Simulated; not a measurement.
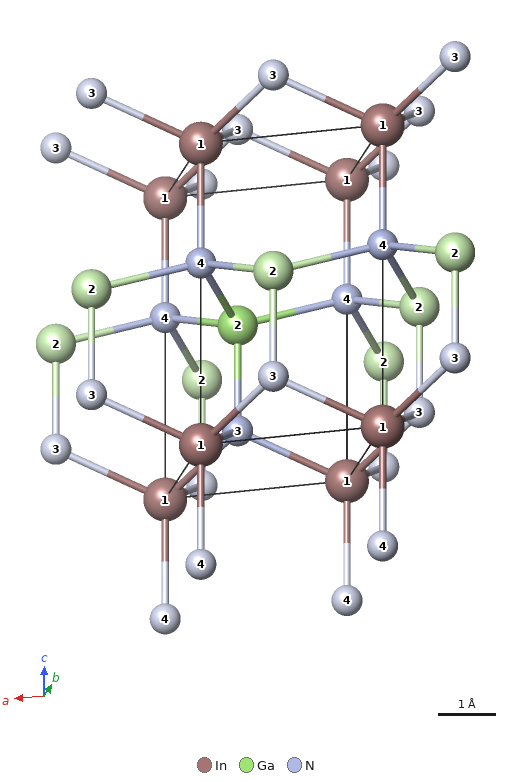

The input geometry (ball-and-stick view of the cell of the calculation, seen at an oblique angle; neighbours outside the cell are drawn fainter; atoms are numbered from 1 in the order of the input). Near neighbours in the crystal (not all of them lie inside the picture): In has 4 N at 2.13 to 2.20 Å; Ga has 4 N at 1.94 to 2.05 Å; N has 1 Ga at 1.94 Å and 3 In at 2.13 Å; N has 3 Ga at 2.05 Å and 1 In at 2.20 Å.

Run report: InGaN₂ (charge −0.5), single-point calculation

- system: InGaN₂ (P3m1, 4 atoms in the cell, total charge −0.5)
- method: DFT PBE, scalar-relativistic, plane waves, PAW, no spin polarisation

The structure derives from a Materials Project entry. Figures and captions count atoms from 1; the log counts them from 0 in places.

What the program printed
```
Engine: dft, aarch64-unknown-linux-gnu
Pseudopotentials: kind: paw
Pseudopotential: In, paw, valence charge 13, recommended cutoff 420 eV (normal), In.paw
Pseudopotential: Ga, paw, valence charge 13, recommended cutoff 420 eV (normal), Ga.paw
Pseudopotential: N, paw, valence charge 5, recommended cutoff 420 eV (normal), N.paw
Functional definition: PBE
  parameter kappa = 0.804
  parameter beta = 0.06672455060314922
  exchange = pbe_x(kappa = kappa, mu = beta*pi^2/3)
  correlation = pbe_c(beta = beta)
Crystal: 4 atoms, lattice volume = 55.555 Å³
Basis set: ecut = 420 eV, 1099 PW (Γ), exchange–correlation on 48×48×80 points (8 copies of the dense FFT grid, shifted against one another)
Bands: 23, of which v1, the nominal top of the filled ones, is band 18 counted from 1 (17 counted from 0)
Symmetry: 6 space group operations
Space group: P3m1 (ITA 156), of the structure as read, at distance tolerance 3.8e-5 Å
k-points: 62 of 486 (time reversal used)
Non-local potential: In, projectors of the file, l = 0: 2, l = 1: 2, l = 2: 2, l = 3: 2
Non-local potential: Ga, projectors of the file, l = 0: 2, l = 1: 2, l = 2: 3, l = 3: 1
Non-local potential: N, projectors of the file, l = 0: 2, l = 1: 2, l = 2: 1
PAW form: soft (Blöchl's): semilocal exchange-correlation on the pseudo side does not see the compensation charge
PAW one-centre angular grid: In, 590 points (default); XC on 64 Gauss nodes
PAW one-centre angular grid: Ga, 590 points (default); XC on 64 Gauss nodes
PAW one-centre angular grid: N, 110 points (default); XC on 64 Gauss nodes
Initial density: superposition of atomic densities (neutral atoms scaled as one to the charged cell's electrons: chi_scale 0, normalization atom), corrected by the library's trained network
Initial wavefunctions: pseudopotential atomic-orbital guess
Functional: x = pbe(κ = 0.804, μ = 0.2195149727645171), c = pbe(β = 0.06672455060314922)
SCF iter   1: F=—  HF=-10143.818128 eV  |F-HF|=—  |Δ(HF+E_count)|=         —  Δρ=5.10e-2  dr2=9.86e-1  ethr=1.77e-3  ⟨swp⟩=6.0  Hψ=6111  notcnv=0
preconditioner: auto → LDOS  [metal: Δε(μ)=0.039 eV  Ē_g=14.995 eV  σ=0.050 eV  W_gap=0.36  n_scr=22 (ndim 8)  ℏωp=30.1 eV  f_vac=0.013  D(μ)=0.73/eV (n_scr^D=2)  β→1.0]
SCF iter   2: F=—  HF=-10143.809435 eV  |F-HF|=—  |Δ(HF+E_count)|=   8.69e-3  Δρ=4.32e-2  dr2=6.67e-1  ethr=1.77e-3  ⟨swp⟩=3.0  Hψ=3560  notcnv=0  defer=31
preconditioner: auto → Kerker (q_TF=auto, 2.544 Å⁻¹)  [metal: Δε(μ)=0.046 eV  Ē_g=16.649 eV  σ=0.050 eV  W_gap=0.48  n_scr=22 (ndim 8)  ℏωp=30.1 eV  f_vac=0.004  D(μ)=0.77/eV (n_scr^D=2)  β→0.5]
SCF iter   3: F=—  HF=-10143.387040 eV  |F-HF|=—  |Δ(HF+E_count)|=   4.22e-1  Δρ=5.26e-3  dr2=1.82e-2  ethr=1.77e-3  ⟨swp⟩=2.6  Hψ=2827  notcnv=0  defer=31
SCF iter   4: F=—  HF=-10143.386141 eV  |F-HF|=—  |Δ(HF+E_count)|=   8.99e-4  Δρ=2.49e-3  dr2=4.82e-3  ethr=4.98e-5  ⟨swp⟩=2.0  Hψ=2666  notcnv=0  defer=31
SCF iter   5: F=—  HF=-10143.388763 eV  |F-HF|=—  |Δ(HF+E_count)|=   2.62e-3  Δρ=1.03e-3  dr2=6.89e-4  ethr=1.32e-5  ⟨swp⟩=2.0  Hψ=2710  notcnv=0  defer=31
SCF iter   6: F=—  HF=-10143.388928 eV  |F-HF|=—  |Δ(HF+E_count)|=   1.65e-4  Δρ=4.95e-4  dr2=1.46e-4  ethr=1.89e-6  ⟨swp⟩=2.0  Hψ=1790  notcnv=0  defer=31
SCF iter   7: F=—  HF=-10143.388926 eV  |F-HF|=—  |Δ(HF+E_count)|=   2.31e-6  Δρ=2.01e-4  dr2=2.90e-5  ethr=4.00e-7  ⟨swp⟩=2.0  Hψ=1767  notcnv=0  defer=31
SCF iter   8: F=—  HF=-10143.388926 eV  |F-HF|=—  |Δ(HF+E_count)|=   1.58e-7  Δρ=5.97e-5  dr2=3.17e-6  ethr=7.95e-8  ⟨swp⟩=2.1  Hψ=1841  notcnv=0  defer=30
SCF iter   9: F=—  HF=-10143.388926 eV  |F-HF|=—  |Δ(HF+E_count)|=   1.71e-7  Δρ=2.70e-5  dr2=8.19e-7  ethr=8.70e-9  ⟨swp⟩=2.5  Hψ=2317  notcnv=0  defer=30
SCF iter  10: F=—  HF=-10143.388926 eV  |F-HF|=—  |Δ(HF+E_count)|=   1.35e-9  Δρ=1.39e-5  dr2=1.69e-7  ethr=2.24e-9  ⟨swp⟩=2.0  Hψ=1785  notcnv=0  defer=30
SCF iter  11: F=-10143.388926 eV  HF=-10143.388926 eV  |F-HF|=7.51e-8  |Δ(HF+E_count)|=   1.66e-8  Δρ=7.37e-6  dr2=3.41e-8  ethr=2.74e-10  ⟨swp⟩=6.6  Hψ=5614  notcnv=0
SCF 1 converged in 11 iterations: F = -10143.388926 eV  dr2 = 3.41e-8
  greatest PAW one-centre occupation: 0.995 electrons in one spin orbital (limit 2), on the Ga atom at site 1 (counted from 0), in its partial waves of l = 2
```

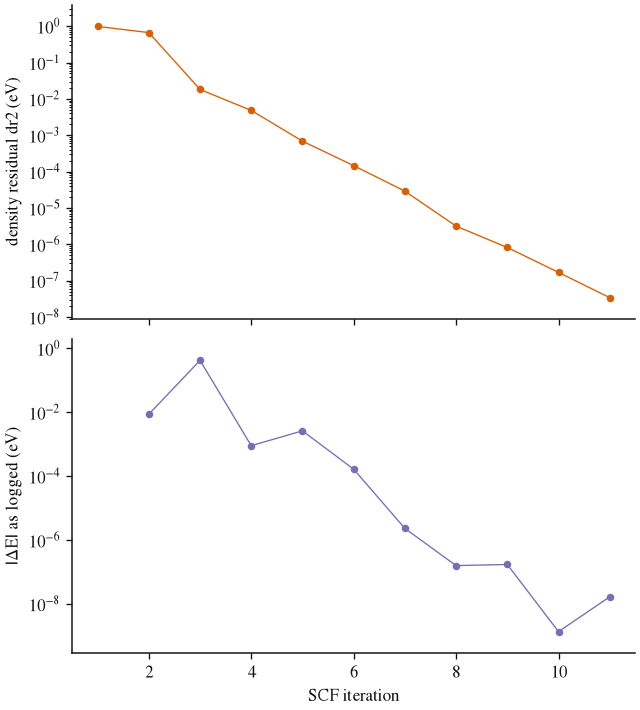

Convergence of the self-consistent field: density residual dr2 and size of the energy change against the SCF iteration. The residual falls at every step.

```
SCF converged after 11 iterations
Free energy (F): -10143.388926 eV
Harris-Foulkes:  -10143.388926 eV  (|F-HF|=7.51e-8)
Internal energy: -10143.387936 eV  (E = F + TS)
E sigma→0 (E₀):  -10143.388431 eV
Entropy (-TS):   -0.000990 eV (-0.247 meV/atom)
Fermi energy:    12.277173 eV
--- Per-component energies (eV) ---
  E_band       = -18.590268
  E_kinetic    = 626.718750
  E_local      = -3302.187451  (includes V_loc(G=0)·N_el)
  E_nonlocal   = 890.818004
  E_hartree    = 1422.026982
  E_xc         = -408.205842
  E_vxc        = -315.168247  (∫ρ·V_xc dr)
  E_paw        = -6404.645897  (= ΣΔE_a)
  E_vpaw       = -762.817686  (= ΣTr[D̂ρ^β])
  E_aug_tail   = 0.000094  (compensation charges beyond the density's cutoff)
  E_ewald      = -2967.912576
  E_smearing   = -0.000990  (= −TS)
  E_closure    = 0.000000  (closes the sum)
  E_deformation_potential = -8.411337  (in the stress; not in F)
  Σ components = -10143.388926   (vs F -10143.388926, Δ=0.00e0)
--- Forces (eV/Å), atoms counted from 1 ---
  atom   1  In    -0.00000000     0.00000000    -0.40622082
  atom   2  Ga     0.00000000    -0.00000000     0.32460387
  atom   3  N      0.00000000     0.00000000     0.38939213
  atom   4  N     -0.00000000     0.00000000    -0.30777759
  max |Σ_I F_I| component: 2.41e-6 eV/Å
--- Stress (GPa, compression-positive) ---
        0.815615       0.000000      -0.000000
        0.000000       0.815615       0.000000
       -0.000000       0.000000       3.963747
  P = ⅓ Tr σ = 1.8650 GPa (18.650 kbar)
--- Band table (eV; the first three rows and the last of 62) ---
  k-point 0: bands = ["-5.8796", "-5.5995", "-4.4555", "-4.4555", "-4.4229", "-4.3262", "-4.3262", "-4.2102", "-4.2102", "-3.8731", "-3.8731", "-2.4846", "2.8104", "8.1707", "8.1707", "8.9995", "9.2609", "9.2609", "9.3894", "12.2989", "16.5246", "18.0396", "18.0396"]
  k-point 1: bands = ["-5.8562", "-5.5749", "-4.4557", "-4.4557", "-4.3742", "-4.3311", "-4.3311", "-4.2043", "-4.2043", "-3.8742", "-3.8742", "-2.7309", "3.2079", "8.0041", "8.2233", "8.2233", "9.2029", "9.2029", "10.3057", "12.3096", "16.3155", "18.0480", "18.0480"]
  k-point 2: bands = ["-5.8147", "-5.5190", "-4.4559", "-4.4559", "-4.3405", "-4.3405", "-4.1962", "-4.1931", "-4.1931", "-3.8765", "-3.8765", "-3.2666", "4.1794", "6.7799", "8.3539", "8.3539", "9.0618", "9.0618", "11.2274", "12.3059", "15.8265", "17.9111", "18.0843"]
  k-point 61: bands = ["-5.8555", "-5.3470", "-4.3816", "-4.3622", "-4.3575", "-4.3070", "-4.1166", "-4.0119", "-3.9609", "-3.9267", "-2.3983", "-1.7192", "3.3395", "3.9500", "5.3738", "5.7819", "7.5554", "8.1380", "14.3486", "14.4729", "14.9289", "16.1366", "16.2077"]
--- Bader charges: 4 sites ---
  site symbol  charge [e]  shift [e]
     0     In      1.2701     0.0021
     1     Ga      1.3630     0.0084
     2      N     -1.5687     0.0050
     3      N     -1.5645     0.0055
  estimated error of the sums over rays = 3.6e-4 e
```

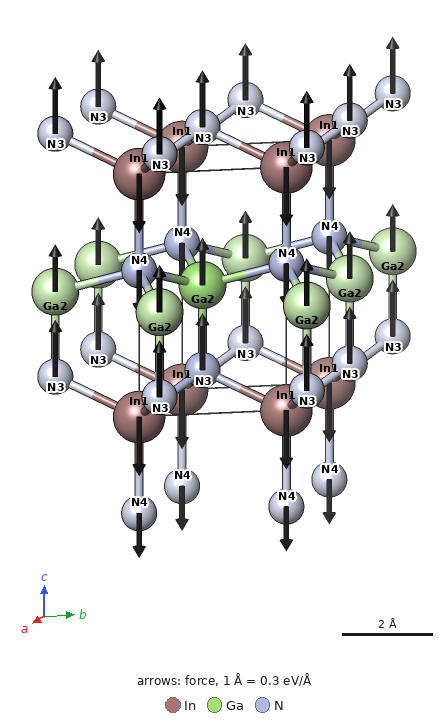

Forces on the atoms as black arrows (ball-and-stick view of the cell of the calculation, seen slightly off an axis; neighbours outside the cell are drawn fainter; atoms are numbered from 1 in the order of the input). The largest act on In1 (0.41 eV/Å); N3 (0.39 eV/Å); Ga2 (0.32 eV/Å); N4 (0.31 eV/Å). The geometry is not a stationary point of this energy.

The run was set up as follows.

Input
```yaml
crystal:
  lattice:
    - [3.3992882054, 0.0, 0.0]
    - [-1.6996441027, 2.9438699407, 0.0]
    - [0.0, 0.0, 5.551613]
  atoms:
    - { symbol: In, position: [0.0, 0.0, 0.998402] }
    - { symbol: Ga, position: [0.66666667, 0.33333333, 0.495356] }
    - { symbol: "N", position: [0.66666667, 0.33333333, 0.145617] }
    - { symbol: "N", position: [0.0, 0.0, 0.602224] }
total_charge: -0.5
basis:
  ecutwfc: 420
  fft_grid_basis: typed
kpoints:
  mp_grid: { grid: [9, 9, 6] }
hamiltonian:
  xc: pbe
scf:
  occupations: { method: gaussian, width: 0.05 }
output:
  forces: true
  stress: true
  eigenvalues: true
  bader: true
  write_density: true
  volumetric_format: npy
```

Launched with:
```bash
dft run input.yaml --threads 1 --pin off --max-ram 2560MiB --backend cpu --events-out ev --progress --plain --runs-dir out
```

Summary

```json
{"quantity": "outcome", "value": "converged"}
{"quantity": "space group (tolerance 0.01 Å)", "value": "P3m1 (156)"}
{"quantity": "electrons treated", "value": "36.500"}
{"quantity": "free energy", "value": "−10143.3889 eV"}
{"quantity": "Fermi energy", "value": "12.277 eV"}
{"quantity": "gap on the k-point mesh", "value": "none (metallic)"}
{"quantity": "pressure", "value": "1.86 GPa"}
{"quantity": "largest force (length of the vector)", "value": "0.406 eV/Å"}
{"quantity": "hardware", "value": "1 thread of Arm Neoverse V2, 24 GiB of memory available, shared host"}
{"quantity": "wall time", "value": "42 s"}
{"quantity": "peak memory", "value": "0.37 GiB"}
```
